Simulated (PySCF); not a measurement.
**NO (nitric oxide) at USCS-MP2/def2-TZVPPD**

Aim: the vertical ionisation energy of NO (nitric oxide) at USCS-MP2/def2-TZVPPD, from 2 runs. 

The results are computed with PySCF 2.14.0.

3 further runs of the same task are left out: 1 that didn't finish, 2 set aside as unsound or not needed. Runs told in other sessions of the task aren't counted.

**Experimental background.**

Nitric oxide is a stable gaseous radical with a regular $^2\Pi$ ground state, the $^2\Pi_{1/2}$ component lying below $^2\Pi_{3/2}$ [1]. Its electric dipole moment is small, $0.15872 \pm 0.00002$ D, a value quoted from earlier work [1].

The rotational and fine-structure constants come from high-resolution spectroscopy, with $1\sigma$ uncertainties. A joint fit to several isotopologues gives $Y_{01} = 51111.1842 \pm 0.0011$ MHz for $^{14}$N$^{16}$O [1]. This Dunham coefficient is close to, but not identical with, the Born–Oppenheimer equilibrium rotational constant. The same fit gives an equilibrium spin-orbit constant of $3695477.03 \pm 0.21$ MHz [1]. For $^{14}$N$^{18}$O in its vibrational ground state, terahertz measurements at room temperature on gas enriched to 97% in $^{18}$O give $3691991.767 \pm 0.053$ MHz [1]. The two differ by about 3485 MHz, mostly because the second is averaged over zero-point vibration; a calculation at the equilibrium bond length is therefore better compared with the first.

The magnetic hyperfine constants of $^{14}$N, measured in $^{14}$N$^{18}$O ($v=0$), are $a = 84.214 \pm 0.039$ MHz for the nuclear spin-orbital term, $b_F = 22.425 \pm 0.14$ MHz for the Fermi contact term, and $c = -58.871 \pm 0.2$ MHz and $d = 112.585 \pm 0.011$ MHz for the dipolar terms [1]. For $^{17}$O, the joint fit gives $a = -173.0583 \pm 0.01$ MHz, $b_F = -35.460 \pm 0.11$ MHz, $c = 92.871 \pm 0.17$ MHz and $d = -206.1216 \pm 0.007$ MHz [1]. All four signs are reversed between the nuclei, as their magnetic moments have opposite signs.

The quadrupole coupling constants of $^{14}$N in $^{14}$N$^{18}$O are $eQq_1 = -1.837 \pm 0.027$ MHz (axial) and $eQq_2 = 23.76 \pm 0.74$ MHz (perpendicular) [1]. The corresponding $^{17}$O values are $-1.425 \pm 0.047$ MHz and $-30.02 \pm 1.6$ MHz [1].

At the nitrogen K-edge, the static soft X-ray absorption spectrum of the gas, recorded with a high-harmonic source, has a strong peak at 399.8 eV and weak peaks around 407.5 eV [2]. They are assigned, with the help of ab initio calculations, to excitation of a nitrogen 1s electron into the $2\pi$ orbital and into Rydberg orbitals, respectively [2]. The measured spectrum agrees well with a synchrotron reference [2].

Sources

[1] "Terahertz spectroscopy of N$^{18}$O and isotopic invariant fit of several nitric oxide isotopologs" (2014, arXiv:1412.4974)
[2] "Real-time observation of electronic, vibrational, and rotational dynamics in nitric oxide with attosecond soft X-ray pulses at 400 eV" (2019, arXiv:1904.10456)

This is context; the session makes no direct comparison.

## (1) The molecule

NO: 2 atoms, total charge 0, spin state doublet. SMILES: `[N]=O`. Geometry: relaxed at GFN2-xTB.

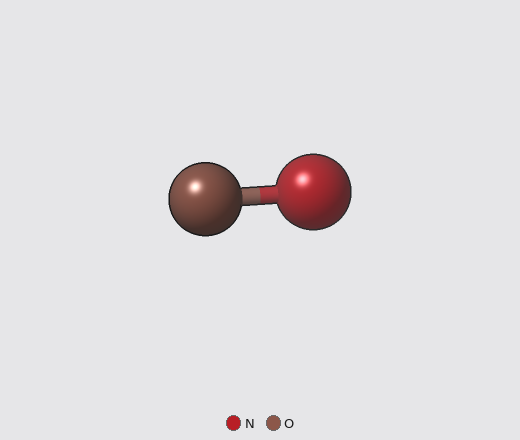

Viewed from a chosen angle; nitrogen red, oxygen brown.

## (2) The energy at USCS-MP2/def2-TZVPPD

File calc.py:

```python
# [N]=O
from pyscf import gto, scf, mp

mol = gto.M(
    atom=[
    ('N', (-0.490230, 0.179450, -0.247330)),
    ('O', (0.490230, -0.179450, 0.247330)),
],
    verbose=3,
    spin=1,
    basis='def2-tzvppd',
    charge=0,
    max_memory=1860,
)

hf = scf.UHF(mol)
hf.conv_tol = 1e-10
hf.kernel()
if not hf.converged:
    hf = hf.newton().run(hf.mo_coeff, hf.mo_occ)

pt = mp.MP2(hf, frozen=2).run()
energy = hf.e_tot + 1.2 * pt.e_corr_os + pt.e_corr_ss / 3
print(f'total energy: {energy:.8f} hartree')
```

Command:

```sh
OMP_NUM_THREADS=1 python calc.py
```

What it wrote:

```text
converged SCF energy = -129.302491159518  <S^2> = 0.81008168  2S+1 = 2.0592054
E(UMP2) = -129.696893897019  E_corr = -0.394402737501237
E(SCS-UMP2) = -129.686068577064  E_corr = -0.383577417546254
total energy: -129.68606858 hartree
```

It took 1.8 s on 1 thread of Intel Xeon Platinum 8375C at 2.90GHz (Ice Lake), shared host; peak memory 0.16 GiB.

## (3) The singlet cation

File job.py:

```python
from pyscf import gto, scf, mp

mol = gto.Mole()
mol.atom = '''
N     -0.926400     0.339111    -0.467386
O      0.926400    -0.339111     0.467386
'''
mol.charge = 1
mol.basis = 'def2-tzvppd'
mol.unit = 'bohr'
mol.verbose = 3
mol.max_memory = 1860
mol.build()

hf = scf.RHF(mol)
hf.conv_tol = 1e-10
hf.kernel()
if not hf.converged:
    hf = hf.newton().run(hf.mo_coeff, hf.mo_occ)

pt = mp.MP2(hf, frozen=2).run()
e_tot = hf.e_tot + 1.2 * pt.e_corr_os + pt.e_corr_ss / 3
print('E(%s) = %.9f' % ('SCS-MP2', e_tot))
```

Command:

```sh
OMP_NUM_THREADS=1 python job.py
```

What it wrote:

```text
converged SCF energy = -128.926178260079
E(RMP2) = -129.365955075026  E_corr = -0.439776814946475
E(SCS-RMP2) = -129.353982078088  E_corr = -0.427803818008425
E(SCS-MP2) = -129.353982078
```

Run time: 1.1 s. Hardware: 1 thread of Intel Xeon Platinum 8375C at 2.90GHz (Ice Lake), shared host; peak memory 0.16 GiB.

## (4) Outcome

Level: USCS-MP2/def2-TZVPPD, 2 core orbitals frozen.

| quantity | value |
| --- | --- |
| doublet NO: total energy | -129.68607 Eh |
| doublet NO: dipole moment (Hartree–Fock density) | 0.25 D |
| doublet NO: HOMO energy (Hartree–Fock orbitals) (highest over α and β) | -11.70 eV |
| doublet NO: LUMO energy (Hartree–Fock orbitals) (lowest over α and β) | 2.21 eV |
| doublet NO: correlation energy (2 core orbitals frozen) | -383.6 mEh |
| doublet NO: ⟨S²⟩ of the reference determinant | 0.810 |
| singlet cation: total energy | -129.35398 Eh |
| singlet cation: HOMO energy (Hartree–Fock orbitals) | -29.74 eV |
| singlet cation: LUMO energy (Hartree–Fock orbitals) | -8.85 eV |
| singlet cation: HOMO–LUMO gap (Hartree–Fock orbitals) | 20.90 eV |
| singlet cation: correlation energy (2 core orbitals frozen) | -427.8 mEh |
| vertical ionisation energy (to the singlet cation) | 9.037 eV |

**Reading.** The vertical ionisation energy comes to 9.04 eV (208 kcal/mol).
